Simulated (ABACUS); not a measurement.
TiAu: single-point calculation at one volume of an equation of state (part 1 of 2)

System: TiAu (Pm-3m, 2 atoms in the cell).
Method: Kohn-Sham DFT of a periodic cell, PBE, PseudoDojo NC SR 0.4.1 PBE standard, no spin polarisation (ABACUS 3.10.1).

The structure derives from an entry of the Crystallography Open Database. It belongs to a series of runs on one base structure; here: volume scaled by 1.06.

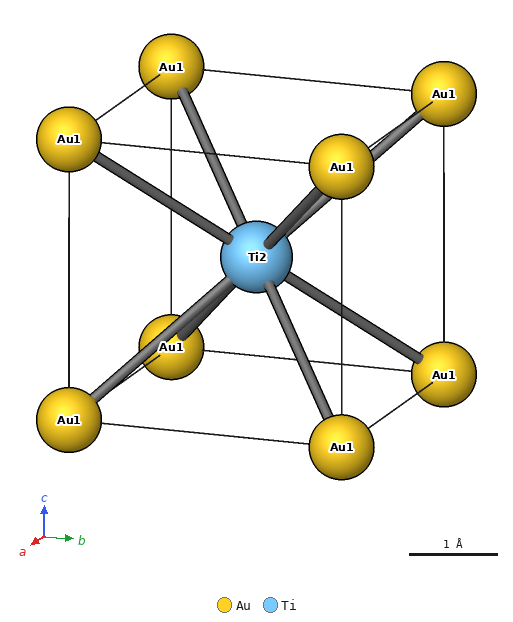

*The structure as given in the input (ball-and-stick view of the cell of the calculation, seen slightly off an axis; atoms are numbered from 1 in the order of the input).*

Near neighbours in the crystal (not all of them lie inside the picture): Au has 8 Ti at 2.87 Å; Ti has 8 Au at 2.87 Å.

## Input file
```
INPUT_PARAMETERS
suffix              TiAu
calculation         scf
basis_type          lcao
pseudo_dir          ./
orbital_dir         ./
symmetry            1
dft_functional      pbe
ecutwfc             100
pseudo_rcut         10
nspin               1
nbands              20
ks_solver           genelpa
smearing_method     fd
smearing_sigma      0.00367493
scf_thr             1e-07
scf_nmax            100
mixing_type         broyden
mixing_beta         0.7
cal_force           1
cal_stress          1
out_mul             1
```

## File STRU
```
ATOMIC_SPECIES
Au 196.9666 Au.upf
Ti 47.8670 Ti.upf

NUMERICAL_ORBITAL
Au_confined-atom_7au_2s1p1d.orb
Ti_confined-atom_7au_2s1p1d.orb

LATTICE_CONSTANT
1.8897261246

LATTICE_VECTORS
3.3178201242 0.0000000000 0.0000000000
0.0000000000 3.3178201242 0.0000000000
0.0000000000 0.0000000000 3.3178201242

ATOMIC_POSITIONS
Direct

Au
0.0
1
0.0000000000 0.0000000000 0.0000000000 1 1 1

Ti
0.0
1
0.5000000000 0.5000000000 0.5000000000 1 1 1
```

## File KPT
```
K_POINTS
0
Gamma
8 8 8 0 0 0
```

Run as:
```bash
OMP_NUM_THREADS=1 mpirun -np 4 abacus > log
```

## The program's output
```
ABACUS v3.10.1

               Atomic-orbital Based Ab-initio Computation at UStc

 ------------------------------------------------------------------------------------

 READING GENERAL INFORMATION
                           global_out_dir = OUT.TiAu/
                           global_in_card = INPUT
                               pseudo_dir = ./
                              orbital_dir = ./
                                    DSIZE = 4
                                    GSIZE = 1

 READING UNITCELL INFORMATION
                                    ntype = 2
                  lattice constant (Bohr) = 1.88973
              lattice constant (Angstrom) = 1

 READING ATOM TYPE 1
                               atom label = Au
                      L=0, number of zeta = 2
                      L=1, number of zeta = 1
                      L=2, number of zeta = 1
             number of atom for this type = 1

 READING ATOM TYPE 2
                               atom label = Ti
                      L=0, number of zeta = 2
                      L=1, number of zeta = 1
                      L=2, number of zeta = 1
             number of atom for this type = 1

                        TOTAL ATOM NUMBER = 2
DIRECT COORDINATES
    atom                   x                   y                   z     mag                  vx                  vy                  vz
taud_Au1            0.0000000000        0.0000000000        0.0000000000  0.0000        0.0000000000        0.0000000000        0.0000000000
taud_Ti1            0.5000000000        0.5000000000        0.5000000000  0.0000        0.0000000000        0.0000000000        0.0000000000

                          Volume (Bohr^3) = 246.465
                             Volume (A^3) = 36.5223

 Lattice vectors: (Cartesian coordinate: in unit of a_0)
             +3.31782                  +0                  +0
                   +0            +3.31782                  +0
                   +0                  +0            +3.31782
 Reciprocal vectors: (Cartesian coordinate: in unit of 2 pi/a_0)
            +0.301403                  -0                  +0
                   -0           +0.301403                  -0
                   +0                  -0           +0.301403
 The esolver type has been set to : ksdft_lcao

                PAO radial cut off (Bohr) = 10

 Read in pseudopotential file is Au.upf
                     pseudopotential type = NC
          exchange-correlation functional = PBE
                 nonlocal core correction = 1
                        valence electrons = 19
                                     lmax = 3
                           number of zeta = 4
                     number of projectors = 7
                           L of projector = 0
                           L of projector = 0
                           L of projector = 1
                           L of projector = 1
                           L of projector = 2
                           L of projector = 2
                           L of projector = 3
                PAO radial cut off (Bohr) = 10

 Read in pseudopotential file is Ti.upf
                     pseudopotential type = NC
          exchange-correlation functional = PBE
                 nonlocal core correction = 1
                        valence electrons = 12
                                     lmax = 2
                           number of zeta = 4
                     number of projectors = 6
                           L of projector = 0
                           L of projector = 0
                           L of projector = 1
                           L of projector = 1
                           L of projector = 2
                           L of projector = 2
     initial pseudo atomic orbital number = 20

 SETUP THE ELECTRONS NUMBER
            electron number of element Au = 19
      total electron number of element Au = 19
            electron number of element Ti = 12
      total electron number of element Ti = 12
            AUTOSET number of electrons:  = 31
                           occupied bands = 16
                                   NLOCAL = 20
                                   NBANDS = 20
                                   NBANDS = 20
                                   NLOCAL = 20

%%%%%%%%%%%%%%%%%%%%%%%%%%%%%%%%%%%%%%%%%%%%%%%%%%%%%%%%%%%%%%%%%%%%%%%%%%%%%%%%%%%%%%%%%%%%%%%%%%%%%%%%%%
 Warning: the number of valence electrons in pseudopotential > 11 for Au: [Xe] 4f14 5d10 6s1
 Warning: the number of valence electrons in pseudopotential > 4 for Ti: [Ar] 3d2 4s2
 Pseudopotentials with additional electrons can yield (more) accurate outcomes, but may be less efficient.
 If you're confident that your chosen pseudopotential is appropriate, you can safely ignore this warning.
%%%%%%%%%%%%%%%%%%%%%%%%%%%%%%%%%%%%%%%%%%%%%%%%%%%%%%%%%%%%%%%%%%%%%%%%%%%%%%%%%%%%%%%%%%%%%%%%%%%%%%%%%%

 SETUP THE PLANE WAVE BASIS
 energy cutoff for charge/potential (unit:Ry) = 400
            fft grid for charge/potential = [ 40, 40, 40 ]
                        fft grid division = [ 5, 5, 5 ]
        big fft grid for charge/potential = [ 8, 8, 8 ]
                                     nbxx = 128
                                     nrxx = 16000

 SETUP PLANE WAVES FOR CHARGE/POTENTIAL
                    number of plane waves = 33371
                         number of sticks = 1245

 PARALLEL PW FOR CHARGE/POTENTIAL
     PROC   COLUMNS(POT)             PW
        1            311           8343
        2            312           8344
        3            311           8341
        4            311           8343
 --------------- sum -------------------
        4           1245          33371
                            number of |g| = 327
                                  max |g| = 36.1558
                                  min |g| = 0.0908436

----------- Double Check Mixing Parameters Begin ------------
mixing_type: broyden
mixing_beta: 0.7
mixing_gg0: 1
mixing_gg0_min: 0.1
mixing_ndim: 8
----------- Double Check Mixing Parameters End ------------

 LATTICE VECTORS: (CARTESIAN COORDINATE: IN UNIT OF A0)
             +3.31782                  +0                  +0
                   +0            +3.31782                  +0
                   +0                  +0            +3.31782
                       right hand lattice = 1
                                   NORM_A = 3.31782
                                   NORM_B = 3.31782
                                   NORM_C = 3.31782
                           ALPHA (DEGREE) = 90
                           BETA  (DEGREE) = 90
                           GAMMA (DEGREE) = 90

 The lattice vectors have been changed (STRU_SIMPLE.cif)

(for optimal symmetric configuration:)
                             BRAVAIS TYPE = 1
                     BRAVAIS LATTICE NAME = 01. Cubic P (simple)
                                    ibrav = 1
                                    IBRAV = 1
                                  BRAVAIS = SIMPLE CUBIC
                       LATTICE CONSTANT A = 3.31782
Original cell was already a primitive cell.
                        ROTATION MATRICES = 48
              PURE POINT GROUP OPERATIONS = 48
                   SPACE GROUP OPERATIONS = 48
                              POINT GROUP = O_h
               POINT GROUP IN SPACE GROUP = O_h

 SETUP K-POINTS
                                    nspin = 1
                   Input type of k points = Monkhorst-Pack(Gamma)
                                   nkstot = 512
                       right hand lattice = 1
(for reciprocal lattice: )
                             BRAVAIS TYPE = 1
                     BRAVAIS LATTICE NAME = 01. Cubic P (simple)
                                    ibrav = 1
                       right hand lattice = 1
(for k-lattice: )
                             BRAVAIS TYPE = 1
                     BRAVAIS LATTICE NAME = 01. Cubic P (simple)
                                    ibrav = 1
                       right hand lattice = 1
                        ROTATION MATRICES = 48
                               nkstot_ibz = 35
K-POINTS REDUCTION ACCORDING TO SYMMETRY
     IBZ    DIRECT_X    DIRECT_Y    DIRECT_Z  WEIGHT  ibz2bz
       1  0.00000000  0.00000000  0.00000000  0.0020       0
       2  0.12500000  0.00000000  0.00000000  0.0117       1
       3  0.25000000  0.00000000  0.00000000  0.0117       2
       4  0.37500000  0.00000000  0.00000000  0.0117       3
       5  0.50000000  0.00000000  0.00000000  0.0059       4
       6  0.12500000  0.12500000  0.00000000  0.0234       9
       7  0.25000000  0.12500000  0.00000000  0.0469      10
       8  0.37500000  0.12500000  0.00000000  0.0469      11
       9  0.50000000  0.12500000  0.00000000  0.0234      12
      10  0.25000000  0.25000000  0.00000000  0.0234      18
      11  0.37500000  0.25000000  0.00000000  0.0469      19
      12  0.50000000  0.25000000  0.00000000  0.0234      20
      13  0.37500000  0.37500000  0.00000000  0.0234      27
      14  0.50000000  0.37500000  0.00000000  0.0234      28
      15  0.50000000  0.50000000  0.00000000  0.0059      36
      16  0.12500000  0.12500000  0.12500000  0.0156      73
      17  0.12500000  0.12500000  0.25000000  0.0469      74
      18  0.12500000  0.12500000  0.37500000  0.0469      75
      19  0.50000000  0.12500000  0.12500000  0.0234      76
      20  0.25000000  0.25000000  0.12500000  0.0469      82
      21  0.37500000  0.25000000  0.12500000  0.0938      83
      22  0.50000000  0.25000000  0.12500000  0.0469      84
      23  0.37500000  0.37500000  0.12500000  0.0469      91
      24  0.50000000  0.37500000  0.12500000  0.0469      92
      25  0.50000000  0.50000000  0.12500000  0.0117     100
      26  0.25000000  0.25000000  0.25000000  0.0156     146
      27  0.37500000  0.25000000  0.25000000  0.0469     147
      28  0.50000000  0.25000000  0.25000000  0.0234     148
      29  0.37500000  0.37500000  0.25000000  0.0469     155
      30  0.50000000  0.37500000  0.25000000  0.0469     156
[... 5 further k points ...]

                               nkstot now = 35
[... K-POINTS DIRECT COORDINATES: 35 rows ...]

           k-point number in this process = 35
       minimum distributed K point number = 35
[... stars of the k points ...]

[... K-POINTS CARTESIAN COORDINATES: 35 rows ...]

[... K-POINTS DIRECT COORDINATES: 35 rows ...]

 SETUP PLANE WAVES FOR WAVE FUNCTIONS
     energy cutoff for wavefunc (unit:Ry) = 100
              fft grid for wave functions = [ 40, 40, 40 ]
                    number of plane waves = 5377
                         number of sticks = 373

 PARALLEL PW FOR WAVE FUNCTIONS
     PROC   COLUMNS(POT)             PW
        1             93           1345
        2             94           1344
        3             92           1344
        4             94           1344
 --------------- sum -------------------
        4            373           5377

 SET NONLOCAL PSEUDOPOTENTIAL PROJECTORS
 SET NONLOCAL PSEUDOPOTENTIAL PROJECTORS
 max number of nonlocal projetors among all species is 7

 -------------------------------------------
 SELF-CONSISTENT
 -------------------------------------------

 SETUP SEARCHING RADIUS FOR PROGRAM TO SEARCH ADJACENT ATOMS
                  longest orb rcut (Bohr) = 7
   longest nonlocal projector rcut (Bohr) = 1.7
                     search radius (Bohr) = 17.4
              searching radius is (Bohr)) = 17.4
         searching radius unit is (Bohr)) = 1.89
                         PeriodicBoundary = 1
                        Radius(unit:lat0) = 9.21
                                   glayer = [ 4, 4, 4 ]
                             glayer_minus = [ 3, 3, 3 ]

Find the coordinate range of the input atom(unit:lat0).
                                  min_tau = [ -9.95, -9.95, -9.95 ]
                                  max_tau = [ 11.6, 11.6, 11.6 ]
                                BoxNumber = [ 7, 7, 7 ]
```
